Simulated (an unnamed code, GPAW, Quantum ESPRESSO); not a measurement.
# Angle-resolved view of monolayer PdS2, part 5 of 7

Aim: the bands that angle-resolved photoemission would see on monolayer PdS2, and the vacuum level. Spin–orbit coupling is left out of the bands unless a step names it.

unnamed code, Quantum ESPRESSO 7.5 and GPAW 26.7.0; DFT, PBEsol, plane-wave PAW, default files, scalar-relativistic (the session's first sound run).

So far, gap on the k-mesh (eV): step 3 (relaxation, PBEsol) 1.40; step 4 (bands by layer, PBEsol) 1.39; step 5 (Quantum ESPRESSO: self-consistent run) 1.39.

**8. Quantum ESPRESSO: bands**

Level of this step: DFT, PBEsol, plane waves, ultrasoft GBRV pseudopotentials, scalar-relativistic (Quantum ESPRESSO).

The bands are solved at chosen points on the fixed potential, and their plane-wave coefficients give each state's share by layer.

Contents of bands.in:

```
&control
  calculation = 'bands'
  prefix = 'pes'
  outdir = './tmp'
  pseudo_dir = './pp'
  verbosity = 'high'
/
&system
  ibrav = 0
  nat = 6
  ntyp = 2
  ecutwfc = 40.0
  ecutrho = 200.0
  occupations = 'smearing'
  nbnd = 37
  smearing = 'fd'
  degauss = 0.00147
/
&electrons
  conv_thr = 3.6e-08
  mixing_beta = 0.3
  electron_maxstep = 120
  mixing_mode = 'local-TF'
  diago_full_acc = .true.
/
ATOMIC_SPECIES
S 32.0600 s_pbesol_v1.4.uspp.F.UPF
Pd 106.4200 pd_pbesol_v1.4.uspp.F.UPF
CELL_PARAMETERS angstrom
 5.357712496 0.000000000 0.000000000
 0.000000000 5.470529236 0.000000000
 0.000000000 0.000000000 16.129650000
ATOMIC_POSITIONS crystal
S 0.896107469 0.888468134 0.540296645
S 0.603892531 0.388468134 0.540296645
Pd 0.000000000 0.500000000 0.500000000
Pd 0.500000000 0.000000000 0.500000000
S 0.396107469 0.611531866 0.459703355
S 0.103892531 0.111531866 0.459703355
K_POINTS crystal
48
 0.50000000 0.00000000 0.00000000 1
 0.45833333 0.00000000 0.00000000 1
 0.41666667 0.00000000 0.00000000 1
 0.37500000 0.00000000 0.00000000 1
 0.33333333 0.00000000 0.00000000 1
 0.29166667 0.00000000 0.00000000 1
 ! [... 40 more points ...]
 0.50000000 0.08333333 0.00000000 1
 0.50000000 0.04166667 0.00000000 1
```

On the command line:

```sh
$ OMP_NUM_THREADS=1 mpirun -n 4 pw.x -nk 4 -in bands.in > bands.out
```

The program printed:

```text
[banner, memory and clock lines left out]
Program PWSCF v.7.5 starts

          URL

     Atomic positions and unit cell read from directory:
     ./tmp/pes.save/

     Message from routine setup:
     using ibrav=0 with symmetry is DISCOURAGED, use correct ibrav instead

     G-vector sticks info

     bravais-lattice index     =            0
     lattice parameter (alat)  =      10.1246  a.u.
     unit-cell volume          =    3190.2910 (a.u.)^3
     number of atoms/cell      =            6
     number of atomic types    =            2
     number of electrons       =        56.00
     number of Kohn-Sham states=           37
     kinetic-energy cutoff     =      40.0000  Ry
     charge density cutoff     =     200.0000  Ry
     Exchange-correlation= SLA  PW   PSX  PSC
                           (   1   4  10   8   0   0   0)

     celldm(1)=  10.124609  celldm(2)=   0.000000  celldm(3)=   0.000000
     celldm(4)=   0.000000  celldm(5)=   0.000000  celldm(6)=   0.000000

     crystal axes: (cart. coord. in units of alat)
               a(1) = (   1.000000   0.000000   0.000000 )
               a(2) = (   0.000000   1.021057   0.000000 )
               a(3) = (   0.000000   0.000000   3.010548 )

     reciprocal axes: (cart. coord. in units 2 pi/alat)
               b(1) = (  1.000000  0.000000  0.000000 )
               b(2) = (  0.000000  0.979377  0.000000 )
               b(3) = (  0.000000  0.000000  0.332165 )

     PseudoPot. # 1 for S  read from file:
     ./pp/s_pbesol_v1.4.uspp.F.UPF
     Pseudo is Ultrasoft + core correction, Zval =  6.0
     Generated by new atomic code, or converted to UPF format
     Using radial grid of  907 points,  6 beta functions with:
                l(1) =   0
                l(2) =   0
                l(3) =   1
                l(4) =   1
                l(5) =   2
                l(6) =   2
     Q(r) pseudized with  8 coefficients,  rinner =    1.300   1.300   1.300
                                                       1.300   1.300

     PseudoPot. # 2 for Pd read from file:
     ./pp/pd_pbesol_v1.4.uspp.F.UPF
     Pseudo is Ultrasoft + core correction, Zval = 16.0
     Generated by new atomic code, or converted to UPF format
     Using radial grid of  887 points,  6 beta functions with:
                l(1) =   0
                l(2) =   0
                l(3) =   1
                l(4) =   1
                l(5) =   2
                l(6) =   2
     Q(r) pseudized with  8 coefficients,  rinner =    1.130   1.130   1.130
                                                       1.130   1.130

     atomic species   valence    mass     pseudopotential
     S                 6.00    32.06000     S ( 1.00)
     Pd               16.00   106.42000     Pd( 1.00)

      4 Sym. Ops., with inversion, found ( 2 have fractional translation)

                                    s                        frac. trans.

      isym =  1     identity

 cryst.   s( 1) = (     1          0          0      )
                  (     0          1          0      )
                  (     0          0          1      )

 cart.    s( 1) = (  1.0000000  0.0000000  0.0000000 )
                  (  0.0000000  1.0000000  0.0000000 )
                  (  0.0000000  0.0000000  1.0000000 )

      isym =  2     180 deg rotation - cart. axis [1,0,0]

 cryst.   s( 2) = (     1          0          0      )    f =(  0.5000000 )
                  (     0         -1          0      )       (  0.5000000 )
                  (     0          0         -1      )       (  0.0000000 )

 cart.    s( 2) = (  1.0000000  0.0000000  0.0000000 )    f =(  0.5000000 )
                  (  0.0000000 -1.0000000  0.0000000 )       (  0.5105284 )
                  (  0.0000000  0.0000000 -1.0000000 )       (  0.0000000 )

      isym =  3     inversion

 cryst.   s( 3) = (    -1          0          0      )
                  (     0         -1          0      )
                  (     0          0         -1      )

 cart.    s( 3) = ( -1.0000000  0.0000000  0.0000000 )
                  (  0.0000000 -1.0000000  0.0000000 )
                  (  0.0000000  0.0000000 -1.0000000 )

      isym =  4     inv. 180 deg rotation - cart. axis [1,0,0]

 cryst.   s( 4) = (    -1          0          0      )    f =(  0.5000000 )
                  (     0          1          0      )       (  0.5000000 )
                  (     0          0          1      )       (  0.0000000 )

 cart.    s( 4) = ( -1.0000000  0.0000000  0.0000000 )    f =(  0.5000000 )
                  (  0.0000000  1.0000000  0.0000000 )       (  0.5105284 )
                  (  0.0000000  0.0000000  1.0000000 )       (  0.0000000 )

   Cartesian axes

     site n.     atom                  positions (alat units)
         1        S      tau(   1) = (   0.8961075   0.9071765   1.6265889  )
         2        S      tau(   2) = (   0.6038925   0.3966481   1.6265889  )
         3        Pd     tau(   3) = (   0.0000000   0.5105284   1.5052739  )
         4        Pd     tau(   4) = (   0.5000000   0.0000000   1.5052739  )
         5        S      tau(   5) = (   0.3961075   0.6244088   1.3839590  )
         6        S      tau(   6) = (   0.1038925   0.1138804   1.3839590  )

   Crystallographic axes

     site n.     atom                  positions (cryst. coord.)
         1        S      tau(   1) = (  0.8961075  0.8884681  0.5402966  )
         2        S      tau(   2) = (  0.6038925  0.3884681  0.5402966  )
         3        Pd     tau(   3) = (  0.0000000  0.5000000  0.5000000  )
         4        Pd     tau(   4) = (  0.5000000  0.0000000  0.5000000  )
         5        S      tau(   5) = (  0.3961075  0.6115319  0.4597034  )
         6        S      tau(   6) = (  0.1038925  0.1115319  0.4597034  )

     number of k points=    48  Fermi-Dirac smearing, width (Ry)=  0.0015
                       cart. coord. in units 2pi/alat
        k(    1) = (   0.5000000   0.0000000   0.0000000), wk =   0.0416667
        k(    2) = (   0.4583333   0.0000000   0.0000000), wk =   0.0416667
        k(    3) = (   0.4166667   0.0000000   0.0000000), wk =   0.0416667
        k(    4) = (   0.3750000   0.0000000   0.0000000), wk =   0.0416667
        k(    5) = (   0.3333333   0.0000000   0.0000000), wk =   0.0416667
        k(    6) = (   0.2916667   0.0000000   0.0000000), wk =   0.0416667
        k(    7) = (   0.2500000   0.0000000   0.0000000), wk =   0.0416667
        k(    8) = (   0.2083333   0.0000000   0.0000000), wk =   0.0416667
        k(    9) = (   0.1666667   0.0000000   0.0000000), wk =   0.0416667
        k(   10) = (   0.1250000   0.0000000   0.0000000), wk =   0.0416667
        k(   11) = (   0.0833333   0.0000000   0.0000000), wk =   0.0416667
        k(   12) = (   0.0416667   0.0000000   0.0000000), wk =   0.0416667
        k(   13) = (   0.0000000   0.0000000   0.0000000), wk =   0.0416667
        k(   14) = (   0.0000000   0.0408074   0.0000000), wk =   0.0416667
        k(   15) = (   0.0000000   0.0816148   0.0000000), wk =   0.0416667
        k(   16) = (   0.0000000   0.1224222   0.0000000), wk =   0.0416667
[...]
cryst. coord.
[...]
k(   41) = (   0.5000000   0.3333333   0.0000000), wk =   0.0416667
        k(   42) = (   0.5000000   0.2916667   0.0000000), wk =   0.0416667
        k(   43) = (   0.5000000   0.2500000   0.0000000), wk =   0.0416667
        k(   44) = (   0.5000000   0.2083333   0.0000000), wk =   0.0416667
        k(   45) = (   0.5000000   0.1666667   0.0000000), wk =   0.0416667
        k(   46) = (   0.5000000   0.1250000   0.0000000), wk =   0.0416667
        k(   47) = (   0.5000000   0.0833333   0.0000000), wk =   0.0416667
        k(   48) = (   0.5000000   0.0416667   0.0000000), wk =   0.0416667

     Dense  grid:   152431 G-vectors     FFT dimensions: (  48,  48, 144)

     Smooth grid:   109023 G-vectors     FFT dimensions: (  48,  48, 125)

     The potential is recalculated from file :
     ./tmp/pes.save/charge-density

     negative rho (up, down):  1.595E-01 0.000E+00
     Starting wfcs are   40 randomized atomic wfcs

     Band Structure Calculation
     Davidson diagonalization with overlap

     Computing kpt #:     1  of    12 on this pool

     Computing kpt #:     2  of    12 on this pool

     Computing kpt #:     3  of    12 on this pool

     Computing kpt #:     4  of    12 on this pool

     Computing kpt #:     5  of    12 on this pool

     Computing kpt #:     6  of    12 on this pool

     Computing kpt #:     7  of    12 on this pool

     Computing kpt #:     8  of    12 on this pool

     Computing kpt #:     9  of    12 on this pool

     Computing kpt #:    10  of    12 on this pool

     Computing kpt #:    11  of    12 on this pool

     Computing kpt #:    12  of    12 on this pool

     ethr =  6.43E-11,  avg # of iterations = 64.0

     End of band structure calculation

          k = 0.5000 0.0000 0.0000 ( 13644 PWs)   bands (ev):

   -52.5133 -52.5133 -52.4685 -52.4685 -51.6420 -51.6420 -17.1814 -17.1814
   -13.5505 -13.5505  -8.6213  -8.6213  -7.5682  -7.5682  -6.4395  -6.4395
    -5.5667  -5.5667  -4.9623  -4.9623  -4.4780  -4.4780  -3.8157  -3.8157
    -3.6327  -3.6327  -2.3183  -2.3183  -0.4186  -0.4186   1.0109   1.0109
     3.0100   3.0100   4.1625   4.1625   4.6395

          k = 0.4583 0.0000 0.0000 ( 13656 PWs)   bands (ev):

   -52.5136 -52.5131 -52.4688 -52.4682 -51.6420 -51.6419 -17.2505 -17.1160
   -13.5846 -13.5065  -8.6512  -8.5834  -7.5869  -7.5482  -6.4417  -6.4236
    -5.5999  -5.5620  -5.0605  -4.8611  -4.5454  -4.4110  -3.8241  -3.8200
    -3.6791  -3.5798  -2.4160  -2.2414  -0.4555  -0.3566   0.9523   1.0418
     2.9392   3.1007   4.0435   4.2548   4.4663

          k = 0.4167 0.0000 0.0000 ( 13662 PWs)   bands (ev):

   -52.5139 -52.5128 -52.4691 -52.4679 -51.6421 -51.6419 -17.3213 -17.0558
   -13.6074 -13.4549  -8.6757  -8.5358  -7.6005  -7.5303  -6.4272  -6.3977
    -5.6596  -5.5872  -5.1436  -4.7711  -4.6038  -4.3556  -3.8447  -3.8312
    -3.7201  -3.5227  -2.5288  -2.1873  -0.4653  -0.2737   0.8805   1.0357
     2.8931   3.1993   3.9205   4.2310   4.3925

          k = 0.3750 0.0000 0.0000 ( 13668 PWs)   bands (ev):

   -52.5141 -52.5125 -52.4694 -52.4677 -51.6421 -51.6418 -17.3919 -17.0023
   -13.6182 -13.3978  -8.6972  -8.4774  -7.6050  -7.5167  -6.3943  -6.3664
    -5.7426  -5.6394  -5.2044  -4.7153  -4.6378  -4.3243  -3.8747  -3.8380
    -3.7609  -3.4639  -2.6472  -2.1550  -0.4489  -0.1754   0.8076   0.9949
     2.8636   3.2915   3.8029   4.1046   4.4096

          k = 0.3333 0.0000 0.0000 ( 13640 PWs)   bands (ev):

[...]
2.8346   3.3622   3.6932   3.9980   4.3609

          k = 0.2917 0.0000 0.0000 ( 13662 PWs)   bands (ev):

[...]
2.7939   3.3956   3.5880   3.9353   4.2161

          k = 0.2500 0.0000 0.0000 ( 13658 PWs)   bands (ev):

[...]
2.7397   3.3861   3.4809   3.9183   4.0429

          k = 0.2083 0.0000 0.0000 ( 13622 PWs)   bands (ev):

[...]
2.6780   3.3484   3.3623   3.8636   3.9271

          k = 0.1667 0.0000 0.0000 ( 13653 PWs)   bands (ev):

[...]
2.6173   3.2220   3.3023   3.7081   3.9388

          k = 0.1250 0.0000 0.0000 ( 13657 PWs)   bands (ev):

[...]
2.5656   3.0611   3.2600   3.5951   3.9442

          k = 0.0833 0.0000 0.0000 ( 13655 PWs)   bands (ev):

[...]
2.5298   2.9016   3.2275   3.5232   3.9444

          k = 0.0417 0.0000 0.0000 ( 13631 PWs)   bands (ev):

[...]
2.5141   2.7775   3.2072   3.4838   3.9431

          k = 0.0000 0.0000 0.0000 ( 13625 PWs)   bands (ev):

[...]
2.5124   2.7279   3.2004   3.4712   3.9424

          k = 0.0000 0.0408 0.0000 ( 13657 PWs)   bands (ev):

[...]
2.5224   2.7084   3.2070   3.4770   3.9816

          k = 0.0000 0.0816 0.0000 ( 13653 PWs)   bands (ev):

[...]
2.5506   2.6605   3.2266   3.4935   4.0879

          k = 0.0000 0.1224 0.0000 ( 13669 PWs)   bands (ev):

[...]
2.5927   2.6069   3.2586   3.5195   4.2358

[...]
k = 0.5000 0.3265 0.0000 ( 13640 PWs)   bands (ev):

[...]
2.5859   2.5859   4.4007   4.4007   4.9276

          k = 0.5000 0.2857 0.0000 ( 13634 PWs)   bands (ev):

[...]
2.6333   2.6333   4.3629   4.3629   4.8700

          k = 0.5000 0.2448 0.0000 ( 13624 PWs)   bands (ev):

[...]
2.6911   2.6911   4.3199   4.3199   4.7982

          k = 0.5000 0.2040 0.0000 ( 13634 PWs)   bands (ev):

[...]
2.7575   2.7575   4.2770   4.2770   4.7305

          k = 0.5000 0.1632 0.0000 ( 13646 PWs)   bands (ev):

[...]
2.8286   2.8286   4.2382   4.2382   4.6787

          k = 0.5000 0.1224 0.0000 ( 13634 PWs)   bands (ev):

[...]
2.8978   2.8978   4.2061   4.2061   4.6471

          k = 0.5000 0.0816 0.0000 ( 13608 PWs)   bands (ev):

   -52.5133 -52.5133 -52.4685 -52.4685 -51.6420 -51.6420 -17.1688 -17.1688
   -13.5833 -13.5833  -8.6179  -8.6179  -7.5816  -7.5816  -6.4129  -6.4129
    -5.5631  -5.5631  -4.9107  -4.9107  -4.4945  -4.4945  -3.7986  -3.7986
    -3.6308  -3.6308  -2.3561  -2.3561  -0.4046  -0.4046   1.0061   1.0061
     2.9564   2.9564   4.1822   4.1822   4.6352

          k = 0.5000 0.0408 0.0000 ( 13610 PWs)   bands (ev):

   -52.5133 -52.5133 -52.4685 -52.4685 -51.6420 -51.6420 -17.1782 -17.1782
   -13.5588 -13.5588  -8.6203  -8.6203  -7.5723  -7.5723  -6.4314  -6.4314
    -5.5672  -5.5672  -4.9486  -4.9486  -4.4823  -4.4823  -3.8114  -3.8114
    -3.6322  -3.6322  -2.3278  -2.3278  -0.4146  -0.4146   1.0094   1.0094
     2.9960   2.9960   4.1675   4.1675   4.6366

     XML data file, pseudopotentials, collected wavefunctions

```

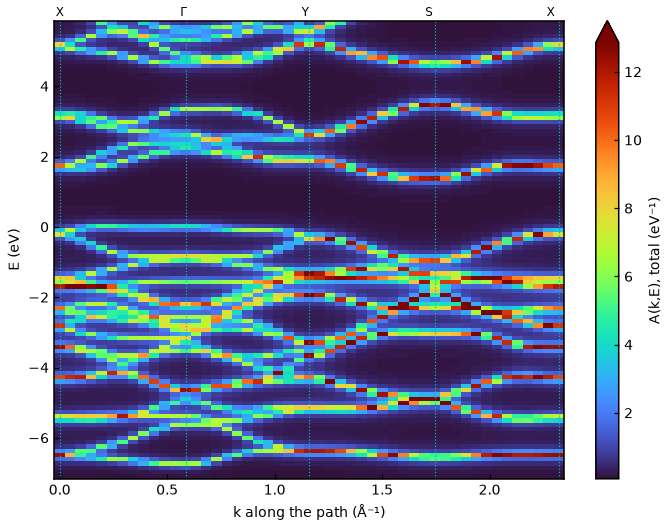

A(k,E), total over k along the path and E. Zero: valence-band maximum.

Peaks of A(k,E) at the labelled points: for each region the eleven nearest the zero at most, each over 6 % of that point's highest, and the highest may be left out; weight and spread sum the levels within three half widths or 0.3 eV, so near peaks share levels. Peaks of the spectral function, the first 40 of 132 rows:

| point | weight on | E (eV) | A (1/eV) | weight near the peak | rms spread of levels (eV) |
| --- | --- | --- | --- | --- | --- |
| X | total | -5.42 | 12.74 | 2 | 0 |
| X | total | -4.3 | 12.72 | 2 | 0 |
| X | total | -3.42 | 12.9 | 2 | 0 |
| X | total | -2.82 | 13 | 2 | 0 |
| X | total | -2.34 | 12.83 | 2 | 0 |
| X | total | -1.68 | 13.3 | 4 | 0.091 |
| X | total | -1.48 | 13.31 | 4 | 0.091 |
| X | total | -0.18 | 12.61 | 2 | 0 |
| X | total | 1.72 | 12.6 | 2 | 0 |
| X | total | 3.16 | 12.66 | 2 | 0 |
| X | total | 5.16 | 12.62 | 2 | 0 |
| X | top | -5.42 | 0.803 | 0.126 | 0 |
| X | top | -4.3 | 0.832 | 0.131 | 0 |
| X | top | -3.42 | 1.599 | 0.25 | 0 |
| X | top | -2.82 | 0.483 | 0.073 | 0 |
| X | top | -2.34 | 0.423 | 0.065 | 0 |
| X | top | -1.66 | 0.725 | 0.25 | 0.09 |
| X | top | -1.48 | 0.936 | 0.25 | 0.09 |
| X | top | -0.18 | 1.562 | 0.248 | 0 |
| X | top | 1.72 | 1.203 | 0.191 | 0 |
| X | top | 3.16 | 1.403 | 0.222 | 0 |
| X | top | 5.16 | 3.663 | 0.581 | 0 |
| X | middle | -5.42 | 6.561 | 1.03 | 0 |
| X | middle | -4.3 | 6.573 | 1.034 | 0 |
| X | middle | -3.42 | 5.088 | 0.784 | 0 |
| X | middle | -2.82 | 7.737 | 1.195 | 0 |
| X | middle | -2.34 | 7.551 | 1.181 | 0 |
| X | middle | -1.68 | 6.74 | 1.729 | 0.09 |
| X | middle | -1.48 | 4.781 | 1.729 | 0.09 |
| X | middle | -0.18 | 5.275 | 0.836 | 0 |
| X | middle | 1.72 | 5.249 | 0.833 | 0 |
| X | middle | 3.16 | 5.725 | 0.905 | 0 |
| X | middle | 5.16 | 2.193 | 0.347 | 0 |
| Γ | total | -2.94 | 7.77 | 3 | 0.142 |
| Γ | total | -2.8 | 7.819 | 3 | 0.15 |
| Γ | total | -2.56 | 6.954 | 2 | 0.116 |
| Γ | total | -2.22 | 12.36 | 2 | 0.012 |
| Γ | total | -1.54 | 6.516 | 1 | 0 |
| Γ | total | -0.9 | 9.026 | 2 | 0.033 |
| Γ | total | -0.86 | 9.032 | 2 | 0.033 |

Levels are drawn here with a half width of 0.05 eV, so heights of A(k,E) don't compare between steps with other widths.

[end of part 5 of 7]

[Logs are printed without paths, hosts, clocks, repeated set-up lines and the standing remarks that a program may print on its own settings, such as how far it seeks lower states.]

[Hosts, paths, dates, database ids (printed as entryN), source tags and the programs' standing remarks are cut or masked in the printed files.]

[Maps of the electrostatic potential energy from the unnamed code leave out the sawtooth potential of an applied field or a dipole correction, so their vacuum need not be flat; work functions include it.]
